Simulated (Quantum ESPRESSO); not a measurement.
# AlP: band edges against volume

How do the gap and the masses of AlP follow its volume? The cell was relaxed beforehand at this level; its volume lies 0.9 % over that of the starting entry.

Program: Quantum ESPRESSO 7.5. Level of theory: DFT PBEsol, scalar-relativistic, plane waves, GBRV ultrasoft pseudopotentials. Results are calculated unless marked as measured.

The database entry behind the starting cell differs from later determinations by our own check (0.1 to 0.3 % short, probably kX units), so it need not match the best structure at ambient conditions.

## 1. Starting point

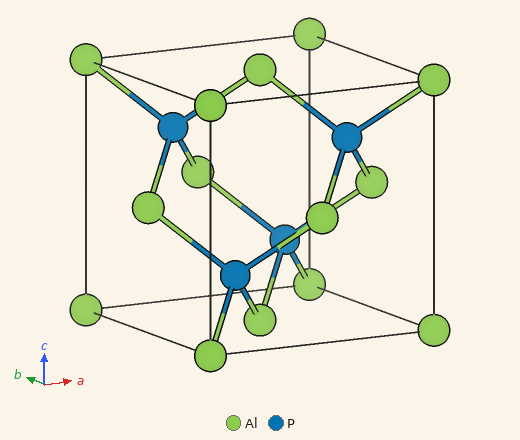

Start, viewed from a free direction; aluminium green, phosphorus blue. This picture shows the conventional cell, with its axes. Bonds to atoms that aren't drawn are left out. Some periodic images of atoms are drawn too.

## 2. Ground state

The ground state of the cell from which the strained cells are made.

File scf.in:

```
&control
   calculation = 'scf'
   prefix = 'x'
   outdir = './tmp'
   pseudo_dir = './pseudo'
   tprnfor = .true.
   tstress = .true.
/
&system
   ibrav = 0
   nat = 2
   ntyp = 2
   ecutwfc = 40.0
   ecutrho = 240.0
   occupations = 'fixed'
   nbnd = 6
/
&electrons
   conv_thr = 1.0d-12
   mixing_beta = 0.7
   electron_maxstep = 100
/
ATOMIC_SPECIES
 Al     26.9815  Al.upf
 P      30.9738  P.upf
CELL_PARAMETERS angstrom
     0.000000000    2.733780224    2.733780224
     2.733780224    0.000000000    2.733780224
     2.733780224    2.733780224    0.000000000
ATOMIC_POSITIONS crystal
 Al     0.000000000   0.000000000   0.000000000
 P      0.750000000   0.750000000   0.750000000
K_POINTS automatic
 8 8 8 0 0 0
```

Run with:

```
$ OMP_NUM_THREADS=1 mpirun -n 3 pw.x -nk 3 -in scf.in > scf.out
```

The program printed:

```text
Program PWSCF v.7.5

     This program is part of the open-source Quantum ESPRESSO suite
     for quantum simulation of materials; please cite
         "P. Giannozzi et al., J. Phys.:Condens. Matter 21 395502 (2009);
         "P. Giannozzi et al., J. Phys.:Condens. Matter 29 465901 (2017);
         "P. Giannozzi et al., J. Chem. Phys. 152 154105 (2020);
     in publications or presentations arising from this work. More details at

     Message from routine setup:
[...]
Total force =     0.000000     Total SCF correction =     0.000000

     Computing stress (Cartesian axis) and pressure

          total   stress  (Ry/bohr**3)                   (kbar)     P=        0.01
[...]
0.00000000   0.00000004   0.00000000            0.00        0.01        0.00
   0.00000000   0.00000000   0.00000004            0.00        0.00        0.01

     Writing all to output data dir ./tmp/x.save/ :
     XML data file, charge density, pseudopotentials, collected wavefunctions

   JOB DONE.
[key lines of the parts left out:]
!    total energy              =     -22.22740017 Ry
convergence has been achieved in  11 iterations
```

Elapsed: 4.1 s, on 3 MPI ranks of Intel Xeon at 2.80GHz (Skylake/Cascade Lake), shared host; peak memory 0.08 GiB.

Numbers from this step:

```
free energy                  : -302.4192 eV
energy per atom              : -151.2096 eV
volume per atom              : 20.43 Å³
pressure                     : 0.001 GPa
gap on the ground-state mesh : 1.449 eV
```

At this level the gap is 1.45 eV on the k-mesh of the self-consistent run, which can miss the band edges.

## 3. Cell, V/V0 = 1

The unstrained member of the series.

Changes to scf.in since step 2:

```diff
@@ -14,7 +14,8 @@
    ecutrho = 240.0
-   occupations = 'fixed'
-   nbnd = 6
+   occupations = 'smearing'
+   smearing = 'gaussian'
+   degauss = 0.001
 /
 &electrons
-   conv_thr = 1.0d-12
+   conv_thr = 1.0d-10
    mixing_beta = 0.7
```

The program printed:

```text
[banner, memory and clock lines left out]
Program PWSCF v.7.5

     Message from routine setup:
     using ibrav=0 with symmetry is DISCOURAGED, use correct ibrav instead

     G-vector sticks info

     bravais-lattice index     =            0
     lattice parameter (alat)  =       7.3060  a.u.
     unit-cell volume          =     275.7512 (a.u.)^3
     number of atoms/cell      =            2
     number of atomic types    =            2
[...]
Total force =     0.000000     Total SCF correction =     0.000000

     Computing stress (Cartesian axis) and pressure

          total   stress  (Ry/bohr**3)                   (kbar)     P=        0.01
   0.00000004  -0.00000000   0.00000000            0.01       -0.00        0.00
   0.00000000   0.00000004   0.00000000            0.00        0.01        0.00
   0.00000000   0.00000000   0.00000004            0.00        0.00        0.01

     XML data file, charge density, pseudopotentials, collected wavefunctions
[key lines of the parts left out:]
!    total energy              =     -22.22740017 Ry
the Fermi energy is     6.0331 ev
convergence has been achieved in   8 iterations
```

It took 3.9 s on 3 MPI ranks; peak memory 0.08 GiB.

The pressure is 0.00 GPa.

The run ends at a pressure of 0.00 GPa.

## 4. Band edges, V/V0 = 1

The curvature is taken from levels at small steps around each extremum, in 13 directions and at two step lengths.

File bands.in:

```
&control
  verbosity = 'high'
   calculation = 'bands'
   prefix = 'x'
   outdir = './tmp'
   pseudo_dir = './pseudo'
/
&system
  nbnd = 12
   ibrav = 0
   nat = 2
   ntyp = 2
   ecutwfc = 40.0
   ecutrho = 240.0
   occupations = 'smearing'
   smearing = 'gaussian'
   degauss = 0.001
/
&electrons
  diago_full_acc = .true.
  diago_thr_init = 1.0d-9
   conv_thr = 1.0d-10
   mixing_beta = 0.7
   electron_maxstep = 100
/
ATOMIC_SPECIES
 Al     26.9815  Al.upf
 P      30.9738  P.upf
CELL_PARAMETERS angstrom
     0.000000000    2.733780224    2.733780224
     2.733780224    0.000000000    2.733780224
     2.733780224    2.733780224    0.000000000
ATOMIC_POSITIONS crystal
 Al     0.000000000   0.000000000   0.000000000
 P      0.750000000   0.750000000   0.750000000
K_POINTS crystal
 106
   0.000000000 -0.500000000 -0.500000000 1
   0.000000000 -0.482596215 -0.482596215 1
   0.017403785 -0.500000000 -0.482596215 1
   0.017403785 -0.482596215 -0.500000000 1
   0.012306335 -0.487693665 -0.475387331 1
  -0.012306335 -0.487693665 -0.500000000 1
   0.012306335 -0.475387331 -0.487693665 1
  -0.012306335 -0.500000000 -0.487693665 1
      [... 98 more points cut here ...]
```

Run with:

```
$ OMP_NUM_THREADS=1 mpirun -n 3 pw.x -nk 3 -in bands.in > bands.out
```

The program printed:

```text
[banner, memory and clock lines left out]
Program PWSCF v.7.5

     Atomic positions and unit cell read from directory:
     ./tmp/x.save/

     Message from routine setup:
     using ibrav=0 with symmetry is DISCOURAGED, use correct ibrav instead

     G-vector sticks info

     bravais-lattice index     =            0
     lattice parameter (alat)  =       7.3060  a.u.
     unit-cell volume          =     275.7512 (a.u.)^3
     number of atoms/cell      =            2
     number of atomic types    =            2
     number of electrons       =         8.00
[...]
16.7150  16.9832  16.9832  17.6256

          k =-0.7071 0.0246 0.0000 (  1162 PWs)   bands (ev):

    -4.2452  -0.4211   2.7733   2.7760   6.3961   7.3047  15.7472  15.8183
    16.4829  16.8569  17.1340  17.7645

          k =-0.7071 0.0000 0.0246 (  1162 PWs)   bands (ev):

    -4.2452  -0.4211   2.7733   2.7760   6.3961   7.3047  15.7472  15.8183
    16.4829  16.8569  17.1340  17.7645

     [... levels at further points cut ...]
          k = 0.0107-0.0107-0.0107 (  1227 PWs)   bands (ev):

    -6.6024   4.8964   4.9192   4.9192   8.0728   9.3989   9.4022   9.4022
    13.6847  13.6847  14.8995  16.9903

     XML data file, pseudopotentials, collected wavefunctions
```

Wall time 10 s (3 MPI ranks); peak memory 0.08 GiB.

Principal masses from central differences at 0.008 and 0.03 1/Å; none where several bands meet, where no mass tensor could be fitted or where the gap at the point is too small for a parabola; 0.04 and 0.08 1/Å away from Γ, extrapolated to zero step, since the plane-wave count jumps with k. Band extrema:

| band | point | k1 | k2 | k3 | valleys in the zone | degeneracy | E - E_VBM (eV) | direct gap there (eV) | m1 (m_e) | m2 (m_e) | m3 (m_e) | DOS mass of one valley (m_e) | conductivity mass (m_e) | non-parabolicity (1/eV) |
| --- | --- | --- | --- | --- | --- | --- | --- | --- | --- | --- | --- | --- | --- | --- |
| conduction | X | 0 | -0.5 | -0.5 | 3 | 1 | 1.449 | 3.583 | 0.243 | 0.243 | 0.779 | 0.358 | 0.315 | - |
| valence | Γ | 0 | 0 | 0 | 1 | 3 | 0 | 3.133 | - | - | - | - | - | - |

The gap is 1.449 eV. Spin–orbit coupling, left out, would remix the top valence bands.

## 5. Cell, V/V0 = 0.98

The volume is imposed; shape and ions relax where symmetry leaves them free.

The cell differs from the one that the last finished run ended in (a 3.866 → 3.840 Å, b 3.866 → 3.840 Å, c 3.866 → 3.840 Å).

Changes to scf.in since step 3:

```diff
@@ -27,5 +27,5 @@
 CELL_PARAMETERS angstrom
-     0.000000000    2.733780224    2.733780224
-     2.733780224    0.000000000    2.733780224
-     2.733780224    2.733780224    0.000000000
+     0.000000000    2.715432153    2.715432153
+     2.715432153    0.000000000    2.715432153
+     2.715432153    2.715432153    0.000000000
 ATOMIC_POSITIONS crystal
```

Run with:

```
$ OMP_NUM_THREADS=1 mpirun -n 3 pw.x -nk 3 -in scf.in > scf.out
```

The program printed:

```text
[banner, memory and clock lines left out]
Program PWSCF v.7.5

     Message from routine setup:
     using ibrav=0 with symmetry is DISCOURAGED, use correct ibrav instead

     G-vector sticks info

     bravais-lattice index     =            0
     lattice parameter (alat)  =       7.2569  a.u.
     unit-cell volume          =     270.2362 (a.u.)^3
     number of atoms/cell      =            2
     number of atomic types    =            2
[...]
Total force =     0.000000     Total SCF correction =     0.000000

     Computing stress (Cartesian axis) and pressure

          total   stress  (Ry/bohr**3)                   (kbar)     P=       18.31
   0.00012448  -0.00000000   0.00000000           18.31       -0.00        0.00
  -0.00000000   0.00012448  -0.00000000           -0.00       18.31       -0.00
   0.00000000  -0.00000000   0.00012448            0.00       -0.00       18.31

     XML data file, charge density, pseudopotentials, collected wavefunctions
[key lines of the parts left out:]
!    total energy              =     -22.22705884 Ry
the Fermi energy is     6.2726 ev
convergence has been achieved in   8 iterations
```

It took 3.8 s on 3 MPI ranks; peak memory 0.19 GiB.

The pressure is 1.83 GPa.

The run ends at a pressure of 1.83 GPa.

## 6. Band edges, V/V0 = 0.98

File bands.in:

```
&control
  verbosity = 'high'
   calculation = 'bands'
   prefix = 'x'
   outdir = './tmp'
   pseudo_dir = './pseudo'
/
&system
  nbnd = 12
   ibrav = 0
   nat = 2
   ntyp = 2
   ecutwfc = 40.0
   ecutrho = 240.0
   occupations = 'smearing'
   smearing = 'gaussian'
   degauss = 0.001
/
&electrons
  diago_full_acc = .true.
  diago_thr_init = 1.0d-9
   conv_thr = 1.0d-10
   mixing_beta = 0.7
   electron_maxstep = 100
/
ATOMIC_SPECIES
 Al     26.9815  Al.upf
 P      30.9738  P.upf
CELL_PARAMETERS angstrom
     0.000000000    2.715432153    2.715432153
     2.715432153    0.000000000    2.715432153
     2.715432153    2.715432153    0.000000000
ATOMIC_POSITIONS crystal
 Al     0.000000000   0.000000000   0.000000000
 P      0.750000000   0.750000000   0.750000000
K_POINTS crystal
 106
   0.000000000  0.500000000  0.500000000 1
   0.000000000  0.517286978  0.517286978 1
   0.017286978  0.500000000  0.517286978 1
   0.017286978  0.517286978  0.500000000 1
   0.012223739  0.512223739  0.524447479 1
  -0.012223739  0.512223739  0.500000000 1
   0.012223739  0.524447479  0.512223739 1
  -0.012223739  0.500000000  0.512223739 1
      [... 98 more points cut here ...]
```

Run with:

```
$ OMP_NUM_THREADS=1 mpirun -n 3 pw.x -nk 3 -in bands.in > bands.out
```

The program printed:

```text
[banner, memory and clock lines left out]
Program PWSCF v.7.5

     Atomic positions and unit cell read from directory:
     ./tmp/x.save/

     Message from routine setup:
     using ibrav=0 with symmetry is DISCOURAGED, use correct ibrav instead

     G-vector sticks info

     bravais-lattice index     =            0
     lattice parameter (alat)  =       7.2569  a.u.
     unit-cell volume          =     270.2362 (a.u.)^3
     number of atoms/cell      =            2
     number of atomic types    =            2
     number of electrons       =         8.00
[...]
17.1351  17.2644  17.2644  17.8934

          k = 0.7071 0.0244 0.0000 (  1162 PWs)   bands (ev):

    -4.0972  -0.2969   2.9250   2.9275   6.5513   7.4919  16.1078  16.1865
    16.8252  17.1328  17.4818  18.0355

          k = 0.7071 0.0000 0.0244 (  1162 PWs)   bands (ev):

    -4.0972  -0.2969   2.9250   2.9275   6.5513   7.4919  16.1078  16.1865
    16.8252  17.1328  17.4818  18.0355

     [... levels at further points cut ...]
          k = 0.0106-0.0106-0.0106 (  1157 PWs)   bands (ev):

    -6.5262   5.0916   5.1140   5.1140   8.4363   9.6203   9.6236   9.6236
    13.9026  13.9026  15.2337  17.2704

     XML data file, pseudopotentials, collected wavefunctions
```

It took 10 s on 3 MPI ranks; peak memory 0.19 GiB.

Principal masses from central differences at 0.008 and 0.03 1/Å; none where several bands meet, where no mass tensor could be fitted or where the gap at the point is too small for a parabola; 0.04 and 0.08 1/Å away from Γ, extrapolated to zero step, since the plane-wave count jumps with k. Band extrema:

| band | point | k1 | k2 | k3 | valleys in the zone | degeneracy | E - E_VBM (eV) | direct gap there (eV) | m1 (m_e) | m2 (m_e) | m3 (m_e) | DOS mass of one valley (m_e) | conductivity mass (m_e) | non-parabolicity (1/eV) |
| --- | --- | --- | --- | --- | --- | --- | --- | --- | --- | --- | --- | --- | --- | --- |
| conduction | X | 0 | 0.5 | 0.5 | 3 | 1 | 1.409 | 3.586 | 0.24 | 0.24 | 0.764 | 0.353 | 0.311 | - |
| valence | Γ | 0 | 0 | 0 | 1 | 3 | 0 | 3.302 | - | - | - | - | - | - |

The gap is 1.409 eV, -40 meV against the first member of the series.

## 7. Cell, V/V0 = 1.02

The cell differs from the one that the last finished run ended in (a 3.840 → 3.892 Å, b 3.840 → 3.892 Å, c 3.840 → 3.892 Å).

Changes to scf.in since step 5:

```diff
@@ -27,5 +27,5 @@
 CELL_PARAMETERS angstrom
-     0.000000000    2.715432153    2.715432153
-     2.715432153    0.000000000    2.715432153
-     2.715432153    2.715432153    0.000000000
+     0.000000000    2.751885256    2.751885256
+     2.751885256    0.000000000    2.751885256
+     2.751885256    2.751885256    0.000000000
 ATOMIC_POSITIONS crystal
```

Run with:

```
$ OMP_NUM_THREADS=1 mpirun -n 3 pw.x -nk 3 -in scf.in > scf.out
```

The program printed:

```text
[banner, memory and clock lines left out]
Program PWSCF v.7.5

     Message from routine setup:
     using ibrav=0 with symmetry is DISCOURAGED, use correct ibrav instead

     G-vector sticks info

     bravais-lattice index     =            0
     lattice parameter (alat)  =       7.3543  a.u.
     unit-cell volume          =     281.2662 (a.u.)^3
     number of atoms/cell      =            2
     number of atomic types    =            2
[...]
Total force =     0.000000     Total SCF correction =     0.000000

     Computing stress (Cartesian axis) and pressure

          total   stress  (Ry/bohr**3)                   (kbar)     P=      -16.52
  -0.00011227   0.00000000   0.00000000          -16.52        0.00        0.00
   0.00000000  -0.00011227   0.00000000            0.00      -16.52        0.00
   0.00000000   0.00000000  -0.00011227            0.00        0.00      -16.52

     XML data file, charge density, pseudopotentials, collected wavefunctions
[key lines of the parts left out:]
!    total energy              =     -22.22708908 Ry
the Fermi energy is     5.8015 ev
convergence has been achieved in   8 iterations
```

Run time: 4.1 s. Hardware: 3 MPI ranks; peak memory 0.19 GiB; 11 s of CPU time.

The pressure is -1.65 GPa.

The run ends at a pressure of -1.65 GPa.

## 8. Band edges, V/V0 = 1.02

File bands.in:

```
&control
  verbosity = 'high'
   calculation = 'bands'
   prefix = 'x'
   outdir = './tmp'
   pseudo_dir = './pseudo'
/
&system
  nbnd = 12
   ibrav = 0
   nat = 2
   ntyp = 2
   ecutwfc = 40.0
   ecutrho = 240.0
   occupations = 'smearing'
   smearing = 'gaussian'
   degauss = 0.001
/
&electrons
  diago_full_acc = .true.
  diago_thr_init = 1.0d-9
   conv_thr = 1.0d-10
   mixing_beta = 0.7
   electron_maxstep = 100
/
ATOMIC_SPECIES
 Al     26.9815  Al.upf
 P      30.9738  P.upf
CELL_PARAMETERS angstrom
     0.000000000    2.751885256    2.751885256
     2.751885256    0.000000000    2.751885256
     2.751885256    2.751885256    0.000000000
ATOMIC_POSITIONS crystal
 Al     0.000000000   0.000000000   0.000000000
 P      0.750000000   0.750000000   0.750000000
K_POINTS crystal
 106
   0.000000000  0.500000000  0.500000000 1
   0.000000000  0.517519046  0.517519046 1
   0.017519046  0.500000000  0.517519046 1
   0.017519046  0.517519046  0.500000000 1
   0.012387836  0.512387836  0.524775672 1
  -0.012387836  0.512387836  0.500000000 1
   0.012387836  0.524775672  0.512387836 1
  -0.012387836  0.500000000  0.512387836 1
      [... 98 more points cut here ...]
```

Run with:

```
$ OMP_NUM_THREADS=1 mpirun -n 3 pw.x -nk 3 -in bands.in > bands.out
```

The program printed:

```text
[banner, memory and clock lines left out]
Program PWSCF v.7.5

     Atomic positions and unit cell read from directory:
     ./tmp/x.save/

     Message from routine setup:
     using ibrav=0 with symmetry is DISCOURAGED, use correct ibrav instead

     G-vector sticks info

     bravais-lattice index     =            0
     lattice parameter (alat)  =       7.3543  a.u.
     unit-cell volume          =     281.2662 (a.u.)^3
     number of atoms/cell      =            2
     number of atomic types    =            2
     number of electrons       =         8.00
[...]
16.3113  16.7133  16.7133  17.3669

          k = 0.7071 0.0248 0.0000 (  1192 PWs)   bands (ev):

    -4.3878  -0.5408   2.6277   2.6305   6.2462   7.1232  15.3975  15.4621
    16.1383  16.5914  16.8148  17.5030

          k = 0.7071 0.0000 0.0248 (  1192 PWs)   bands (ev):

    -4.3878  -0.5408   2.6277   2.6305   6.2462   7.1232  15.3975  15.4621
    16.1383  16.5914  16.8148  17.5030

     [... levels at further points cut ...]
          k = 0.0107-0.0107-0.0107 (  1243 PWs)   bands (ev):

    -6.6760   4.7086   4.7319   4.7319   7.7216   9.1851   9.1885   9.1885
    13.4743  13.4743  14.5778  16.7200

     XML data file, pseudopotentials, collected wavefunctions
```

Wall time 11 s (3 MPI ranks); peak memory 0.19 GiB; 31 s of CPU time.

Principal masses from central differences at 0.008 and 0.03 1/Å; none where several bands meet, where no mass tensor could be fitted or where the gap at the point is too small for a parabola; 0.04 and 0.08 1/Å away from Γ, extrapolated to zero step, since the plane-wave count jumps with k. Band extrema:

| band | point | k1 | k2 | k3 | valleys in the zone | degeneracy | E - E_VBM (eV) | direct gap there (eV) | m1 (m_e) | m2 (m_e) | m3 (m_e) | DOS mass of one valley (m_e) | conductivity mass (m_e) | non-parabolicity (1/eV) |
| --- | --- | --- | --- | --- | --- | --- | --- | --- | --- | --- | --- | --- | --- | --- |
| conduction | X | 0 | 0.5 | 0.5 | 3 | 1 | 1.487 | 3.58 | 0.245 | 0.245 | 0.795 | 0.363 | 0.319 | - |
| valence | Γ | 0 | 0 | 0 | 1 | 3 | 0 | 2.968 | - | - | - | - | - | - |

The gap is 1.487 eV, +38 meV against the first member of the series.

## 9. Cell, V/V0 = 0.96

The cell differs from the one that the last finished run ended in (a 3.892 → 3.814 Å, b 3.892 → 3.814 Å, c 3.892 → 3.814 Å).

Changes to scf.in since step 7:

```diff
@@ -27,5 +27,5 @@
 CELL_PARAMETERS angstrom
-     0.000000000    2.751885256    2.751885256
-     2.751885256    0.000000000    2.751885256
-     2.751885256    2.751885256    0.000000000
+     0.000000000    2.696832719    2.696832719
+     2.696832719    0.000000000    2.696832719
+     2.696832719    2.696832719    0.000000000
 ATOMIC_POSITIONS crystal
```

Run with:

```
$ OMP_NUM_THREADS=1 mpirun -n 3 pw.x -nk 3 -in scf.in > scf.out
```

The program printed:

```text
[banner, memory and clock lines left out]
Program PWSCF v.7.5

     Message from routine setup:
     using ibrav=0 with symmetry is DISCOURAGED, use correct ibrav instead

     G-vector sticks info

     bravais-lattice index     =            0
     lattice parameter (alat)  =       7.2072  a.u.
     unit-cell volume          =     264.7211 (a.u.)^3
     number of atoms/cell      =            2
     number of atomic types    =            2
[...]
Total force =     0.000000     Total SCF correction =     0.000000

     Computing stress (Cartesian axis) and pressure

          total   stress  (Ry/bohr**3)                   (kbar)     P=       38.59
   0.00026235  -0.00000000  -0.00000000           38.59       -0.00       -0.00
  -0.00000000   0.00026235  -0.00000000           -0.00       38.59       -0.00
  -0.00000000  -0.00000000   0.00026235           -0.00       -0.00       38.59

     XML data file, charge density, pseudopotentials, collected wavefunctions
[key lines of the parts left out:]
!    total energy              =     -22.22599457 Ry
the Fermi energy is     6.5201 ev
convergence has been achieved in   7 iterations
```

Run time: 3.8 s. Hardware: 3 MPI ranks; peak memory 0.19 GiB.

The pressure is 3.86 GPa.

The run ends at a pressure of 3.86 GPa.

(Part 1 of 3 ends here.)

[Launcher and loader lines and one remark on files are left out of these logs.]

[Logs are printed without paths, hosts, clocks, repeated set-up lines and the standing remarks that a program may print on its own settings, such as how far it seeks lower states.]

[Hosts, paths, dates, database ids (printed as entryN), source tags and the programs' standing remarks are cut or masked in the printed files.]
